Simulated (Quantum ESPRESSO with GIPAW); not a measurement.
# Cs2LiYCl6: from the crystal structure to its NMR spectrum

Aim: the magnetic shielding of every site in Cs2LiYCl6.

Calculated with Quantum ESPRESSO with GIPAW 8.0dev (patched build); DFT, PBEsol, plane-wave PAW (pslibrary 1.0.0 recipes), scalar-relativistic, GIPAW; a patched development version of the program.

## Step 1: The starting structure

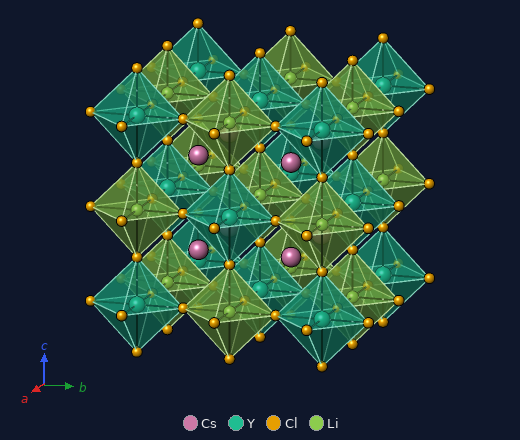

The cell as given, slightly off an axis (caesium pink, yttrium teal, chlorine orange, lithium green). This picture shows the conventional cell, with its axes. Some periodic images of atoms are drawn too.

The cell is an entry of the Crystallography Open Database; it need not be the form that is stable at ambient conditions.

## Step 2: Ground state

First the ground state. The response equations take the occupied wavefunctions as exact, so conv_thr is set much tighter than for an energy. No empty states are asked for: the response is solved without them. The mesh has a spacing of 0.35 Å⁻¹ at most. The PAW files were made with ld1.x from the pslibrary 1.0.0 recipes, with GIPAW reconstruction switched on (the recipe of Cs slightly mended, as the packaged one fails to give a sound file).

Contents of scf.in:

```
&control
  calculation = 'scf'
  prefix = 'x'
  outdir = './tmp/'
  pseudo_dir = './'
/
&system
  ibrav = 0
  nat = 10
  ntyp = 4
  ecutwfc = 55
  ecutrho = 330
  nbnd = 37
/
&electrons
  conv_thr = 1.0d-10
  mixing_beta = 0.7
  electron_maxstep = 100
/
ATOMIC_SPECIES
  Cs 132.905 Cs.pbesol-spnd-kjpaw_psl.1.0.0-gipaw.UPF
  Y 88.906 Y.pbesol-spn-kjpaw_psl.1.0.0-gipaw.UPF
  Cl 35.450 Cl.pbesol-n-kjpaw_psl.1.0.0-gipaw.UPF
  Li 6.940 Li.pbesol-sl-kjpaw_psl.1.0.0-gipaw.UPF
CELL_PARAMETERS angstrom
  0.00000000 5.24285000 5.24285000
  5.24285000 0.00000000 5.24285000
  5.24285000 5.24285000 0.00000000
ATOMIC_POSITIONS crystal
  Cs 0.75000000 0.75000000 0.75000000
  Cs 0.25000000 0.25000000 0.25000000
  Y 0.00000000 0.00000000 0.00000000
  Cl 0.74954000 0.74954000 0.25046000
  Cl 0.25046000 0.25046000 0.74954000
  Cl 0.74954000 0.25046000 0.74954000
  Cl 0.25046000 0.74954000 0.74954000
  Cl 0.25046000 0.74954000 0.25046000
  Cl 0.74954000 0.25046000 0.25046000
  Li 0.50000000 0.50000000 0.50000000
K_POINTS automatic
  3 3 3 0 0 0
```

Started as:

```console
mpirun -np 4 pw.x -nk 4 -in scf.in > scf.out
```

What it wrote:

```text
using ibrav=0 with symmetry is DISCOURAGED, use correct ibrav instead

     bravais-lattice index     =            0
     lattice parameter (alat)  =      14.0114  a.u.
     unit-cell volume          =    1945.0416 (a.u.)^3
     number of atoms/cell      =           10
     number of atomic types    =            4
     number of electrons       =        74.00
     number of Kohn-Sham states=           37
     kinetic-energy cutoff     =      55.0000  Ry
     charge density cutoff     =     330.0000  Ry
     scf convergence threshold =      1.0E-10
     mixing beta               =       0.7000
     number of iterations used =            8  plain     mixing
     Exchange-correlation= SLA-PW-PSX-PSC
                           (   1   4  10   8   0   0   0)
[...]
Cs                9.00   132.90500     Cs( 1.00)
     Y                11.00    88.90600     Y ( 1.00)
     Cl                7.00    35.45000     Cl( 1.00)
     Li                3.00     6.94000     Li( 1.00)

     48 Sym. Ops., with inversion, found
[...]
number of k points=     4
[...]
Dense  grid:   196897 G-vectors     FFT dimensions: (  81,  81,  81)

     Smooth grid:   107299 G-vectors     FFT dimensions: (  72,  72,  72)

     Check: negative core charge=   -0.000001

     Initial potential from superposition of free atoms

     starting charge      73.9133, renormalised to      74.0000
     Starting wfcs are   52 randomized atomic wfcs

     Self-consistent Calculation

     iteration #  1     ecut=    55.00 Ry     beta= 0.70
     Davidson diagonalization with overlap
     ethr =  1.00E-02,  avg # of iterations =  1.0

     Threshold (ethr) on eigenvalues was too large:
     Diagonalizing with lowered threshold

     Davidson diagonalization with overlap
     ethr =  3.78E-04,  avg # of iterations =  2.0

     total energy              =   -1581.42553329 Ry
     estimated scf accuracy    <       0.24280367 Ry

     iteration #  2     ecut=    55.00 Ry     beta= 0.70
     Davidson diagonalization with overlap
     ethr =  3.28E-04,  avg # of iterations =  4.2

     total energy              =   -1581.48855460 Ry
     estimated scf accuracy    <       0.12788960 Ry

     iteration #  3     ecut=    55.00 Ry     beta= 0.70
[...]
total energy              =   -1581.51817179 Ry
     estimated scf accuracy    <       0.00717681 Ry

[...]
total energy              =   -1581.52054716 Ry
[...]
iteration # 11     ecut=    55.00 Ry     beta= 0.70
     Davidson diagonalization with overlap
     ethr =  1.20E-12,  avg # of iterations =  3.2

     total energy              =   -1581.52054716 Ry
     estimated scf accuracy    <          1.0E-09 Ry

     iteration # 12     ecut=    55.00 Ry     beta= 0.70
     Davidson diagonalization with overlap
     ethr =  1.20E-12,  avg # of iterations =  2.8

     End of self-consistent calculation
     [one-electron energies left out]

!    total energy              =   -1581.52054716 Ry
     total all-electron energy =    -43448.393094 Ry
     estimated scf accuracy    <          9.3E-11 Ry

     The total energy is the sum of the following terms:
     one-electron contribution =     -78.38201246 Ry
     hartree contribution      =      69.67782190 Ry
     xc contribution           =    -127.96055107 Ry
     ewald contribution        =    -269.60110495 Ry
     one-center paw contrib.   =   -1175.25470058 Ry

     convergence has been achieved in  12 iterations
[...]
JOB DONE.
```

Wall time 53 s (4 MPI ranks of Arm Neoverse V1, shared host); peak memory 1.6 GiB.

It converged in 12 cycles to an estimated accuracy of 9e-11 Ry, on 4 irreducible k-points.

## Step 3: Magnetic response

A uniform field breaks periodicity, so gipaw.x applies it as a wave of small q and takes the limit. It solves for the first-order states, builds the induced current and gets the field at each nucleus by Biot–Savart; the PAW spheres add what the smooth waves miss near the nuclei. pawproj makes the reconstruction use the PAW data sets' own projectors.

Contents of nmr.in:

```
&inputgipaw
  job = 'nmr'
  prefix = 'x'
  tmp_dir = './tmp/'
  restart_mode = 'from_scratch'
  verbosity = 'low'
  q_gipaw = 0.01
  spline_ps = .true.
  conv_threshold = 1.0d-11
  use_nmr_macroscopic_shape = .false.
  pawproj(1) = .true.
  pawproj(2) = .true.
  pawproj(3) = .true.
  pawproj(4) = .true.
/
```

Started as:

```console
mpirun -np 4 gipaw.x -in nmr.in > nmr.out
```

What it wrote:

```text
[banner, memory and clock lines left out]
[a note of our patched build left out]

     Parallelizing q-star over 1 images

     IMPORTANT: XC functional enforced from input :
     Exchange-correlation= PBESOL
                           (   1   4  10   8   0   0   0)
     Any further DFT definition will be discarded
     Please, verify this is what you really want

     Check: negative core charge=   -0.000001
[...]
projs nearly linearly dependent: l=0  n1,n2= 1, 2  s=  0.99599683
[...]
projs nearly linearly dependent: l=0  n1,n2= 1, 2  s=  0.99281050
[...]
alpha_pv=     86.5852 eV

     spline_ps is .false., expect some extrapolation errors

     q-space interpolation up to    66.00 Rydberg

     GIPAW job: nmr
     NMR macroscopic correction: no
[...]
Computing the magnetic susceptibility     isolve=0    ethr=  0.1000E-10
     Starting from scratch
     k-point #    1 of     4      pool #  1    cpu time:       2.8
[...]
End of magnetic susceptibility calculation

     f-sum rule (1st term):
           -82.2643          0.0000          0.0000
             0.0000        -82.2643          0.0000
             0.0000          0.0000        -82.2643

     f-sum rule (2nd term):
            -0.6209         -0.0000         -0.0000
            -0.0000         -0.6209         -0.0000
            -0.0000         -0.0000         -0.6209

     f-sum rule (should be   -82.8602):
           -82.8851          0.0000          0.0000
             0.0000        -82.8851          0.0000
             0.0000          0.0000        -82.8851

[... susceptibilities left out ...]
     Contributions to the NMR chemical shifts: -------------------------------

     Macroscopic shape contribution in ppm:                    0.00
             0.0000          0.0000          0.0000
             0.0000          0.0000          0.0000
             0.0000          0.0000          0.0000

     Core contribution in ppm:

     Atom  1  Cs  pos: (  1.060660  1.060660  1.060660)  core sigma:        5983.18
     Atom  2  Cs  pos: (  0.353553  0.353553  0.353553)  core sigma:        5983.18
     Atom  3  Y   pos: (  0.000000  0.000000  0.000000)  core sigma:        3553.05
     Atom  4  Cl  pos: (  0.707107  0.707107  1.060010)  core sigma:        1049.87
     Atom  5  Cl  pos: (  0.707107  0.707107  0.354204)  core sigma:        1049.87
     Atom  6  Cl  pos: (  0.707107  1.060010  0.707107)  core sigma:        1049.87
     Atom  7  Cl  pos: (  1.060010  0.707107  0.707107)  core sigma:        1049.87
     Atom  8  Cl  pos: (  0.707107  0.354204  0.707107)  core sigma:        1049.87
     Atom  9  Cl  pos: (  0.354204  0.707107  0.707107)  core sigma:        1049.87
     Atom 10  Li  pos: (  0.707107  0.707107  0.707107)  core sigma:           0.00

     Bare contribution in ppm:

     Atom  1  Cs  pos: (  1.060660  1.060660  1.060660)  bare sigma:          95.09
[...]
Atom  2  Cs  pos: (  0.353553  0.353553  0.353553)  bare sigma:          95.09
[...]
Atom  3  Y   pos: (  0.000000  0.000000  0.000000)  bare sigma:          26.45
[...]
Atom  4  Cl  pos: (  0.707107  0.707107  1.060010)  bare sigma:          58.11
[...]
Atom  5  Cl  pos: (  0.707107  0.707107  0.354204)  bare sigma:          58.11
[...]
Atom  6  Cl  pos: (  0.707107  1.060010  0.707107)  bare sigma:          58.11
[...]
Atom  7  Cl  pos: (  1.060010  0.707107  0.707107)  bare sigma:          58.11
[...]
Atom  8  Cl  pos: (  0.707107  0.354204  0.707107)  bare sigma:          58.11
[...]
Atom  9  Cl  pos: (  0.354204  0.707107  0.707107)  bare sigma:          58.11
[...]
Atom 10  Li  pos: (  0.707107  0.707107  0.707107)  bare sigma:          12.08
[...]
Diamagnetic contribution in ppm:

     Atom  1  Cs  pos: (  1.060660  1.060660  1.060660)  dia sigma:         -22.58
[...]
Atom  2  Cs  pos: (  0.353553  0.353553  0.353553)  dia sigma:         -22.58
[...]
Atom  3  Y   pos: (  0.000000  0.000000  0.000000)  dia sigma:         -28.20
[...]
Atom  4  Cl  pos: (  0.707107  0.707107  1.060010)  dia sigma:          -7.97
[...]
Atom  5  Cl  pos: (  0.707107  0.707107  0.354204)  dia sigma:          -7.97
[...]
Atom  6  Cl  pos: (  0.707107  1.060010  0.707107)  dia sigma:          -7.97
[...]
Atom  7  Cl  pos: (  1.060010  0.707107  0.707107)  dia sigma:          -7.97
[...]
Atom  8  Cl  pos: (  0.707107  0.354204  0.707107)  dia sigma:          -7.97
[...]
Atom  9  Cl  pos: (  0.354204  0.707107  0.707107)  dia sigma:          -7.97
[...]
Atom 10  Li  pos: (  0.707107  0.707107  0.707107)  dia sigma:          71.16
[...]
Paramagnetic contribution in ppm:

     Atom  1  Cs  pos: (  1.060660  1.060660  1.060660)  para sigma:       -3194.08
[...]
Atom  2  Cs  pos: (  0.353553  0.353553  0.353553)  para sigma:       -3194.08
[...]
Atom  3  Y   pos: (  0.000000  0.000000  0.000000)  para sigma:       -2481.61
[...]
Atom  4  Cl  pos: (  0.707107  0.707107  1.060010)  para sigma:        -579.79
[...]
Atom  5  Cl  pos: (  0.707107  0.707107  0.354204)  para sigma:        -579.79
[...]
Atom  6  Cl  pos: (  0.707107  1.060010  0.707107)  para sigma:        -579.79
[...]
Atom  7  Cl  pos: (  1.060010  0.707107  0.707107)  para sigma:        -579.79
[...]
Atom  8  Cl  pos: (  0.707107  0.354204  0.707107)  para sigma:        -579.79
[...]
Atom  9  Cl  pos: (  0.354204  0.707107  0.707107)  para sigma:        -579.79
[...]
Atom 10  Li  pos: (  0.707107  0.707107  0.707107)  para sigma:          -1.35
[...]
Paramagnetic US occ-occ contribution in ppm:

     Atom  1  Cs  pos: (  1.060660  1.060660  1.060660)  para_oo sigma:          -1.20
[...]
Atom  2  Cs  pos: (  0.353553  0.353553  0.353553)  para_oo sigma:          -1.20
[...]
Atom  3  Y   pos: (  0.000000  0.000000  0.000000)  para_oo sigma:          -5.36
[...]
Atom  4  Cl  pos: (  0.707107  0.707107  1.060010)  para_oo sigma:           0.59
[...]
Atom  5  Cl  pos: (  0.707107  0.707107  0.354204)  para_oo sigma:           0.59
[...]
Atom  6  Cl  pos: (  0.707107  1.060010  0.707107)  para_oo sigma:           0.59
[...]
Atom  7  Cl  pos: (  1.060010  0.707107  0.707107)  para_oo sigma:           0.59
[...]
Atom  8  Cl  pos: (  0.707107  0.354204  0.707107)  para_oo sigma:           0.59
[...]
Atom  9  Cl  pos: (  0.354204  0.707107  0.707107)  para_oo sigma:           0.59
[...]
Atom 10  Li  pos: (  0.707107  0.707107  0.707107)  para_oo sigma:          -0.00
[...]
Paramagnetic US L_R Q_R contribution in ppm:

     Atom  1  Cs  pos: (  1.060660  1.060660  1.060660)  para_lq sigma:        2622.34
[...]
Atom  2  Cs  pos: (  0.353553  0.353553  0.353553)  para_lq sigma:        2622.34
[...]
Atom  3  Y   pos: (  0.000000  0.000000  0.000000)  para_lq sigma:         988.17
[...]
Atom  4  Cl  pos: (  0.707107  0.707107  1.060010)  para_lq sigma:         160.81
[...]
Atom  5  Cl  pos: (  0.707107  0.707107  0.354204)  para_lq sigma:         160.81
[...]
Atom  6  Cl  pos: (  0.707107  1.060010  0.707107)  para_lq sigma:         160.81
[...]
Atom  7  Cl  pos: (  1.060010  0.707107  0.707107)  para_lq sigma:         160.81
[...]
Atom  8  Cl  pos: (  0.707107  0.354204  0.707107)  para_lq sigma:         160.81
[...]
Atom  9  Cl  pos: (  0.354204  0.707107  0.707107)  para_lq sigma:         160.81
[...]
Atom 10  Li  pos: (  0.707107  0.707107  0.707107)  para_lq sigma:          -0.05
[...]
Total NMR chemical shifts in ppm: ---------------------------------------
     (adopting the Simpson convention for anisotropy and asymmetry)-----------

     Atom  1  Cs  pos: (  1.060660  1.060660  1.060660)  Total sigma:        5482.75
          5482.7521          0.0000          0.0000
             0.0000       5482.7521         -0.0000
             0.0000         -0.0000       5482.7521

     Cs      1    anisotropy:     -0.00    eta:    0.0000
[...]
Atom  2  Cs  pos: (  0.353553  0.353553  0.353553)  Total sigma:        5482.75
[... its tensor is left out ...]
     Atom  3  Y   pos: (  0.000000  0.000000  0.000000)  Total sigma:        2052.50
          2052.4990          0.0000          0.0000
             0.0000       2052.4990          0.0000
             0.0000          0.0000       2052.4990

     Y       3    anisotropy:      0.00    eta:    0.0000
[...]
Atom  4  Cl  pos: (  0.707107  0.707107  1.060010)  Total sigma:         681.62
           597.7542          0.0000         -0.0000
             0.0000        597.7542         -0.0000
            -0.0000         -0.0000        849.3473

     Cl      4    anisotropy:    251.59    eta:    0.0000
[...]
Atom  5  Cl  pos: (  0.707107  0.707107  0.354204)  Total sigma:         681.62
[... its tensor is left out ...]
     Atom  6  Cl  pos: (  0.707107  1.060010  0.707107)  Total sigma:         681.62
[... its tensor is left out ...]
     Atom  7  Cl  pos: (  1.060010  0.707107  0.707107)  Total sigma:         681.62
[... its tensor is left out ...]
     Atom  8  Cl  pos: (  0.707107  0.354204  0.707107)  Total sigma:         681.62
[... its tensor is left out ...]
     Atom  9  Cl  pos: (  0.354204  0.707107  0.707107)  Total sigma:         681.62
[... its tensor is left out ...]
     Atom 10  Li  pos: (  0.707107  0.707107  0.707107)  Total sigma:          81.83
            81.8314          0.0000         -0.0000
             0.0000         81.8314          0.0000
             0.0000         -0.0000         81.8314

     Li     10    anisotropy:      0.00    eta:    0.0000
[...]
```

The job ended after 9 min (4 MPI ranks; peak memory 0.84 GiB).

The f-sum rule is met to 0.025 of 82.9 (0.03 %). Converged shieldings require that this miss be small, but a small miss does not prove them.

From the symmetric part of each tensor, with principal values σ11 ≤ σ22 ≤ σ33: σ_iso is their mean, the span is σ33 − σ11 and the skew 3(σ_iso − σ22)/span. (gipaw.x prints an anisotropy in another convention.)

```csv
site,atom no.,atoms in cell,σ_iso (ppm),span (ppm),skew
Cs,1,2,5483,0,-
Y,3,1,2052.5,0.0,-
Cl,4,6,681.6,251.6,1.00
Li,10,1,81.83,0.00,-
```

The macroscopic shape term is switched off. For a spherical sample the valence susceptibility of this run would add about 9 ppm to every site, a rough estimate, since the susceptibility converges slowly and lacks part of the PAW terms. Differences within the crystal don't depend on it, but shieldings of different compounds can't be compared to better than a few ppm without it.

Cs, Y and Li sit on cubic site symmetry, where the tensor must be isotropic. An axis of order three or more runs through Cl, so two principal values coincide and the skew is ±1. In this run the largest span is that of Cl (site symmetry 4mm), with principal values 597.8, 597.8 and 849.3 ppm.

35Cl also has a quadrupolar coupling here. It is not given: on PAW files the efg job of this gipaw.x leaves out the augmentation charge of neighbouring atoms and can miss by tens of per cent.

## Step 4: Sites, surroundings and shifts

Spectra are read against a reference compound, and shifts rise as shieldings fall. A slope other than one corrects for the functional's tendency to overstate or understate differences of shielding. For ¹H and ⁷Li, with little paramagnetic shielding, slope and scatter come mostly from geometry, vibration and the shape term.

Shifts follow from reference lines fitted to measured solids with this functional and these files. 7Li: δ = (87.45 − σ), zero at aqueous Li+, fitted to 8 measured values, from Li2CO3, Li2O, Li2S, Li2Si2O5, LiBr, LiCl, LiF and LiPF6, with a scatter of 0.96 ppm r.m.s., with σ taken with the shape term of a sphere (9.2 ppm here); 35Cl: δ = (909.6 − σ) / 1.084, zero at aqueous Cl-, fitted to 5 measured values, from AlCl3, CuCl, KCl, LiCl and NaCl, with a scatter of 4.3 ppm r.m.s., with σ taken with the shape term of a sphere (9.2 ppm here). Kinds of site that fitted badly were split off after the misses were seen, so the scatter is that of the points kept.

Covalently bonded atoms count as neighbours within 1.18 times the sum of their radii. Otherwise a cation's neighbours lie within 1.2 times its shortest bond (1.3 for large cations, each anion's radius taken off where they differ), and an anion's are the cations that count it.

```csv
site,atom no.,atoms in cell,surroundings,bonds (Å),δ_iso (ppm)
Cs,1,2,CsCl12,3.707,-
Y,3,1,YCl6,2.626,-
Cl,4,6,bound to LiYCs4,2.62 to 3.71,201.8
Li,10,1,LiCl6,2.617,-3.62
```

## Step 5: What the settings change

Each row names what was changed: another mesh tests the sampling of the zone.

Changes of σ_iso (ppm) against the run above (PBEsol, cutoffs 55 and 330 Ry, mesh 3×3×3, 39 min). Times are CPU times of pw.x and gipaw.x together, on 4 MPI ranks of Arm Neoverse V1, shared host; on a shared host they are rough.

```csv
run,CPU time,f-sum miss,Cs,Y,Cl,Li
mesh 4×4×4,75 min,0.0015,+2.7,+2.4,+1.2,+0.06
```

## Step 6: A run with a fault

For contrast, the same job on a spoilt input.

Edit scf.in of step 2 so:

```diff
@@ -15,3 +15,3 @@
 &electrons
-  conv_thr = 1.0d-10
+  conv_thresh = 1.0d-10
   mixing_beta = 0.7
```

Started as:

```console
mpirun -np 4 pw.x -nk 4 -in scf.in > scf.out
```

What it wrote:

```text
Error in routine  read_namelists:
      bad line in namelist &electrons: "  conv_thresh = 1.0d-10" (error could be in the previous line)

     stopping ...
```

The job ended after 0.73 s (4 MPI ranks; peak memory 0.19 GiB).

The program stopped with an error: Error in routine read_namelists: bad line in namelist &electrons: " conv_thresh = 1.0d-10" (error could be in the previous line). The fault: a misspelt key. 

## Step 7: Summary of results

```yaml
7li_shift: -3.62 ppm
35cl_shift: 201.8 ppm
89y_shielding_without_shape_term: 2052.5 ppm
133cs_shielding_without_shape_term: 5483 ppm
```

**Reading.** 7Li has one site (LiCl6), with isotropic shift -3.62 ppm. 35Cl has one site (bound to LiYCs4), with isotropic shift 201.8 ppm. Going to mesh 4×4×4 changes no isotropic shielding by more than 2.7 ppm, a first measure of the error left in that respect. A higher cutoff was not carried through on these files. Spin-orbit coupling is missing, which matters for Cs. The scalar-relativistic files are used with non-relativistic response operators, which weighs most on the heavy atoms' own shieldings. This build of gipaw.x prints that it is not audited and that its numbers are no references by themselves. It also reports spline_ps as false although the input sets it; why was not traced.

[Banner, clock, file and message-heading lines were taken out of the pw.x and gipaw.x logs.]

[Logs are printed without paths, hosts, clocks, repeated set-up lines and the standing remarks that a program may print on its own settings, such as how far it seeks lower states.]

[Hosts, paths, dates, database ids (printed as entryN), source tags and the programs' standing remarks are cut or masked in the printed files.]

[Where no reference line passes its bar on scatter, no shift is given, so a measured shift of this compound may stand uncompared.]
